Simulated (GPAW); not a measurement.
# GdO (F-43m) in GPAW: equation of state

How stiff is GdO in PBE, and what volume does it want? The cell is scaled to several volumes.

All numbers are computed with GPAW 26.7.0; they aren't measurements. Logs are shortened: lines on timing, memory, paths and dates and some standing lists are left out, and cuts for length are marked. The log counts tension as positive stress, the text compression.

### Step 1. Starting point

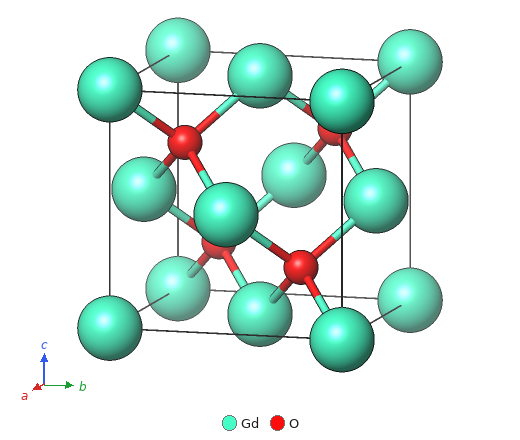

The structure, seen slightly off an axis (gadolinium teal, oxygen red).

### Step 2. Equation of state, PBE, collinear spin, ferromagnetic start

The input, run.py:

```python
from ase import Atoms
from ase.eos import EquationOfState
from ase.io import Trajectory
from ase.units import GPa
from gpaw import GPAW, PW

atoms = Atoms(['Gd', 'O'],
              cell=[[0.0, 2.7, 2.7],
                    [2.7, 0.0, 2.7],
                    [2.7, 2.7, 0.0]],
              scaled_positions=[[0.0, 0.0, 0.0],
                                [0.75, 0.75, 0.75]],
              pbc=True)
atoms.set_initial_magnetic_moments([7.0, 0.0])

traj = Trajectory('eos.traj', 'w')
volumes, energies = [], []
for x in [0.94, 0.96, 0.98, 1.0, 1.02, 1.04, 1.06]:
    a = atoms.copy()
    a.set_cell(atoms.cell * x**(1 / 3), scale_atoms=True)
    calc = GPAW(mode=PW(800),
                xc='PBE',
                kpts={'size': (9, 9, 9), 'gamma': True},
                occupations={'name': 'fermi-dirac', 'width': 0.05},
                nbands=25,
                convergence={'density': 1e-05, 'energy': 1e-05},
                maxiter=150,
                txt=f'eos-{x:.2f}.txt')
    a.calc = calc
    energies.append(a.get_potential_energy(force_consistent=True))
    volumes.append(a.get_volume())
    p = -a.get_stress()[:3].mean() / GPa
    calc.write(f'eos-{x:.2f}.gpw')
    traj.write(a)
    print(f'{x:.2f} {volumes[-1]:10.4f} A^3 {energies[-1]:14.6f} eV {p:9.3f} GPa', flush=True)

v0, e0, B = EquationOfState(volumes, energies, eos='birchmurnaghan').fit()
print(f'V0 = {v0:.4f} A^3, E0 = {e0:.6f} eV, B0 = {B / GPa:.2f} GPa')
```

Potentials or basis: GPAW PAW data sets (gpaw-data 1.2.1), pw.

Command:

```
> OMP_NUM_THREADS=1 python run.py
```

The program printed:

```text
__  _  _
 | _ |_)|_||  |
 |__||  | ||/\| - 26.7.0

Input parameters:
  mode=PW(ecut=800.0),
  convergence={'density': 1e-05, 'energy': 1e-05},
  kpts=MonkhorstPack(size=(9, 9, 9), gamma=True),
  maxiter=150,
  nbands=25,
  occupations=Occupations(name='fermi-dirac', width=0.05),
  xc=XC(name='PBE')

Diagonalizing LCAO Hamiltonian
Converting LCAO to pw mode

                    O

       Gd

Atoms  # Å, Bohr magnetons
|   | symbol |        x |        y |        z |    initial magnetic moments |
|---|--------|----------|----------|----------|-----------------------------|
| 0 |     Gd | 0.000000 | 0.000000 | 0.000000 | ( 0.0000,  0.0000,  7.0000) |
| 1 |      O | 3.995264 | 3.995264 | 3.995264 | ( 0.0000,  0.0000,  0.0000) |

Unit cell  # Å
| periodic |        x |        y |        z |  lengths |    angles |
|----------|----------|----------|----------|----------|-----------|
|      yes | 0.000000 | 2.663509 | 2.663509 | 3.766771 | 60.000000 |
|      yes | 2.663509 | 0.000000 | 2.663509 | 3.766771 | 60.000000 |
|      yes | 2.663509 | 2.663509 | 0.000000 | 3.766771 | 60.000000 |

Number of symmetries: 24
Symmetry operations  # r_c * U_cc + t_c -> r_c
|    | kind |            matrix            |
|----|------|------------------------------|
|  0 |  E   |  1, 0, 0,  0, 1, 0,  0, 0, 1 |
|  1 |  σ   |  1, 0, 0,  0, 0, 1,  0, 1, 0 |
|  2 |  σ   |  1, 0,-1,  0, 1,-1,  0, 0,-1 |
|  3 |  C3  |  1, 0,-1,  0, 0,-1,  0, 1,-1 |
|  4 |  C3  |  1,-1, 0,  0,-1, 1,  0,-1, 0 |
|  5 |  σ   |  1,-1, 0,  0,-1, 0,  0,-1, 1 |
|  6 |  σ   |  0, 1, 0,  1, 0, 0,  0, 0, 1 |
|  7 |  C3  |  0, 1, 0,  0, 0, 1,  1, 0, 0 |
|  8 |  C2  |  0, 1,-1,  1, 0,-1,  0, 0,-1 |
|  9 |  S4  |  0, 1,-1,  0, 0,-1,  1, 0,-1 |
| 10 |  C3  |  0, 0, 1,  1, 0, 0,  0, 1, 0 |
| 11 |  σ   |  0, 0, 1,  0, 1, 0,  1, 0, 0 |
| 12 |  S4  |  0, 0,-1,  1, 0,-1,  0, 1,-1 |
| 13 |  C3  |  0, 0,-1,  0, 1,-1,  1, 0,-1 |
| 14 |  S4  |  0,-1, 1,  1,-1, 0,  0,-1, 0 |
| 15 |  C2  |  0,-1, 1,  0,-1, 0,  1,-1, 0 |
| 16 |  C3  |  0,-1, 0,  1,-1, 0,  0,-1, 1 |
| 17 |  S4  |  0,-1, 0,  0,-1, 1,  1,-1, 0 |
| 18 |  S4  | -1, 1, 0, -1, 0, 1, -1, 0, 0 |
| 19 |  C3  | -1, 1, 0, -1, 0, 0, -1, 0, 1 |
| 20 |  C3  | -1, 0, 1, -1, 1, 0, -1, 0, 0 |
| 21 |  S4  | -1, 0, 1, -1, 0, 0, -1, 1, 0 |
| 22 |  σ   | -1, 0, 0, -1, 1, 0, -1, 0, 1 |
| 23 |  C2  | -1, 0, 0, -1, 0, 1, -1, 1, 0 |

BZ-sampling:
  Number of BZ points: 729
  Number of IBZ points: 35

  Monkhorst-Pack size: [9, 9, 9]
  Monkhorst-Pack shift: [0, 0, 0]

K-points  # in reciprocal-cell coordinates
|     |                                coordinates |     weight |
|-----|--------------------------------------------|------------|
|   0 | (  0.00000000,   0.00000000,   0.00000000) | 0.00137174 |
|   1 | (  0.11111111,   0.11111111,   0.00000000) | 0.00823045 |
|   2 | (  0.11111111,   0.11111111,   0.11111111) | 0.01097394 |
|   3 | (  0.22222222,   0.11111111,   0.11111111) | 0.01646091 |
|   4 | (  0.22222222,   0.22222222,   0.00000000) | 0.00823045 |
|   5 | (  0.22222222,   0.22222222,   0.11111111) | 0.03292181 |
|   6 | (  0.22222222,   0.22222222,   0.22222222) | 0.01097394 |
|   7 | (  0.33333333,   0.22222222,   0.11111111) | 0.03292181 |
|   8 | (  0.33333333,   0.22222222,   0.22222222) | 0.03292181 |
|   9 | (  0.33333333,   0.33333333,  -0.33333333) | 0.01646091 |
| ... |                                            |            |
|  34 | (  0.44444444,   0.44444444,   0.44444444) | 0.01097394 |

Plane wave coefficients: 1964
Cutoff: 800.0 eV

Spin-components: 2 (collinear spins)
Bands:           25
Projectors:      13
Spin-degeneracy: 1
Datatype:        complex128

Parallelization:
  kpt:    1
  domain: 1
  band:   1

Density:
  Valence electrons: 24.0
  Components: 2
  Grid points: [25 25 25]
  Charge: 0.0  # |e|

Potential:
  Grid points: [25 25 25]

species:
  Gd:
    name:    Gadolinium
    Z:       64.0
    valence: 18
    core:    46
    charge:  0.0  # [|e|]
    compensation charges:
      type: gauss
      rc: 0.35  # [Å]
      lmax: 2
    cutoffs:
      filter: 1.17  # [Å]
      core: 1.83  # [Å]
    projectors
    | kind |    occ | energy [eV] | rcut [Å] |
    |------|--------|-------------|----------|
    |   5s |  2.000 |     -49.740 |    1.164 |
    |   6s |  2.000 |      -4.126 |    1.164 |
    |   5p |  6.000 |     -27.264 |    1.164 |
    |   6p |  0.000 |      -1.333 |    1.164 |
    |   5d |  1.000 |      -2.532 |    1.164 |
    |   4f |  7.000 |      -8.689 |    1.164 |
    |    d |        |      24.679 |    1.164 |
    |    f |        |      18.522 |    1.164 |

    Using partial waves for Gd as LCAO basis

  O:
    name:    Oxygen
    Z:       8.0
    valence: 6
    core:    2
    charge:  0.0  # [|e|]
    compensation charges:
      type: gauss
      rc: 0.21  # [Å]
      lmax: 2
    cutoffs:
      filter: 1.17  # [Å]
      core: 0.83  # [Å]
    projectors
    | kind |    occ | energy [eV] | rcut [Å] |
    |------|--------|-------------|----------|
    |   2s |  2.000 |     -23.961 |    0.688 |
    |   2p |  4.000 |      -9.029 |    0.598 |
    |    s |        |       3.251 |    0.688 |
    |    p |        |      18.182 |    0.598 |
    |    d |        |       0.000 |    0.619 |

    Using partial waves for O as LCAO basis

Reference energy: -308742.426226  # eV

eigensolver:
  PPCG
  Converge bands: occupied
  niter=2

density mixing:
  MSR1-Mixer
  Pratt-step length: 0.05
  Maximum mixing coefficient: 0.75
  Old densities: 10
  SVD Regularization: 0.005
  Good broyden scale: 1.0
  Trust region scale: 1.0
  Backstep threshold: 4.0
  History deletion threshold: 6.0
  Fourier metric: weight=20.0, sigma=0.015

occupation numbers:
  Fermi-Dirac:
    width: 0.0500  # eV

poisson solver:
  ecut: 6400.0  # eV

xc functional:
  name: PBE with 2 nearest neighbor stencil

convergence criteria:
- Maximum integral of absolute [dens]ity change: 1e-05 electrons / valence electron
- Maximum [total energy] change in last 3 cyles: 1e-05 eV / valence electron
- Maximum integral of absolute [eigenst]ate change: 4e-08 eV^2 / valence electron
maximum number of iterations: 150

SCF iterations
|iter     | |      energy | eigst |  dens |  magmom |
|---------|-|-------------|-------|-------|---------|
|iter:   1| |  -36.257913 | +0.19 |       |  +6.9972|
|iter:   2| |  -26.994405 | -0.72 | -0.39 |  +6.8635|
|iter:   3| |  -25.613408 | -1.57 | -0.94 |  +6.9054|
|iter:   4| |  -24.202562 | -1.15 | -0.99 |  +7.0403|
|iter:   5| |  -24.201830 | -2.27 | -1.23 |  +7.0950|
|iter:   6| |  -24.207977 | -2.31 | -1.29 |  +7.0331|
|iter:   7| |  -24.181557 | -2.61 | -1.36 |  +7.0672|
|iter:   8| |  -24.193047 | -3.45 | -1.65 |  +7.0868|
|iter:   9| |  -24.196758 | -5.26 | -1.87 |  +7.1102|
|iter:  10| |  -24.205777 | -3.65 | -1.88 |  +7.1769|
|iter:  11| |  -24.218741 | -4.03 | -1.98 |  +7.3141|
|iter:  12| |  -24.228692 | -4.00 | -2.04 |  +7.4652|
|iter:  13| |  -24.231528 | -4.06 | -2.25 |  +7.5655|
|iter:  14| |  -24.231571 | -4.48 | -2.66 |  +7.6070|
|iter:  15| |  -24.231558c| -6.00 | -3.55 |  +7.6056|
|iter:  16| |  -24.231546c| -6.74 | -3.84 |  +7.6083|
|iter:  17| |  -24.231544c| -8.16c| -4.79 |  +7.6087|
|iter:  18| |  -24.231545c| -8.17c| -5.07c|  +7.6086|

Converged in 18 steps
Energy contributions relative to reference atoms: (reference = -308742.426226)

Energy contributions:
  Kinetic:          54.123537
  Coulomb:         -50.208204
  Zero:             -0.493846
  External:          0.000000
  Xc:              -27.645556
  Entropy:          -0.014952
  Spinorbit:         0.000000
  ----------------------------
  Free energy:     -24.239020
  Extrapolated:    -24.231545

dipole moment: (-29.035654, -29.035654, -29.035654)  # |e|*Ang

Total magnetic moment: (0.000000, 0.000000, 7.608567)

Local magnetic moments
|        x |        y |         z |
|----------|----------|-----------|
| 0.000000 | 0.000000 |  6.921274 |  # Gd   0
| 0.000000 | 0.000000 | -0.007389 |  # O    1

Fermi level: 9.705
Eigenvalues  # (at kpt = [0.000, 0.000, 0.000])
| band index |      eig [eV] | occ [0-1] |      eig [eV] | occ [0-1] |
|------------|---------------|-----------|---------------|-----------|
|          0 |       -35.893 |     1.000 |       -32.737 |     1.000 |
|        ... |               |           |               |           |
|          5 |         3.524 |     1.000 |         3.867 |     1.000 |
|          6 |         3.524 |     1.000 |         3.867 |     1.000 |
|          7 |         3.524 |     1.000 |         3.867 |     1.000 |
|          8 |         4.899 |     1.000 |         8.266 |     1.000 |
|          9 |         5.051 |     1.000 |        10.149 |     0.000 |
|         10 |         5.051 |     1.000 |        10.149 |     0.000 |
|         11 |         5.051 |     1.000 |        10.149 |     0.000 |
|         12 |         5.144 |     1.000 |        10.278 |     0.000 |
|         13 |         5.144 |     1.000 |        10.278 |     0.000 |
|         14 |         5.144 |     1.000 |        10.278 |     0.000 |
|         15 |         7.521 |     1.000 |        10.697 |     0.000 |
|         16 |        12.274 |     0.000 |        13.395 |     0.000 |
|         17 |        12.274 |     0.000 |        13.395 |     0.000 |
|         18 |        14.330 |     0.000 |        15.622 |     0.000 |
|         19 |        14.330 |     0.000 |        15.622 |     0.000 |
|        ... |               |           |               |           |
|         24 |        21.493 |     0.000 |        22.487 |     0.000 |

No gap
No difference between direct/indirect transitions

Stress tensor  # eV/Ang^3
|         x |         y |         z |
|-----------|-----------|-----------|
| -0.022356 | -0.000000 |  0.000000 |
| -0.000000 | -0.022356 |  0.000000 |
|  0.000000 |  0.000000 | -0.022356 |

# Writing to eos-0.96.gpw (mode='')
```

Wall time 14 min (1 thread of Arm Neoverse V2, shared host); peak memory 0.58 GiB.

Results:

```yaml
Equilibrium_volume: 19.59 Å³/atom
Bulk_modulus: 96 GPa
Pressure_derivative_of_the_bulk_modulus: 4.3
```

Energy against volume, from the lowest point:
| volume (Å³/atom) | energy (meV/atom) |
| --- | --- |
| 18.502 | 19.73 |
| 18.896 | 7.67 |
| 19.289 | 1.24 |
| 19.683 | 0.00 |
| 20.077 | 3.41 |
| 20.470 | 10.95 |
| 20.864 | 22.22 |

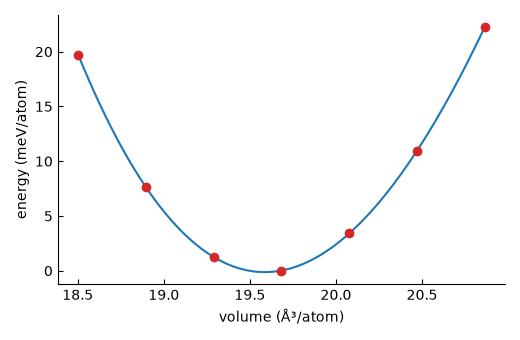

The points and the Birch-Murnaghan fit.

Caveat: one-centre terms of the f shell are cut off; spin-orbit coupling is left out, which moves the levels of the heavy elements; without U or exact exchange the f levels are misplaced, which can shift volumes. The state reached can hang on the start; a lower one may exist.
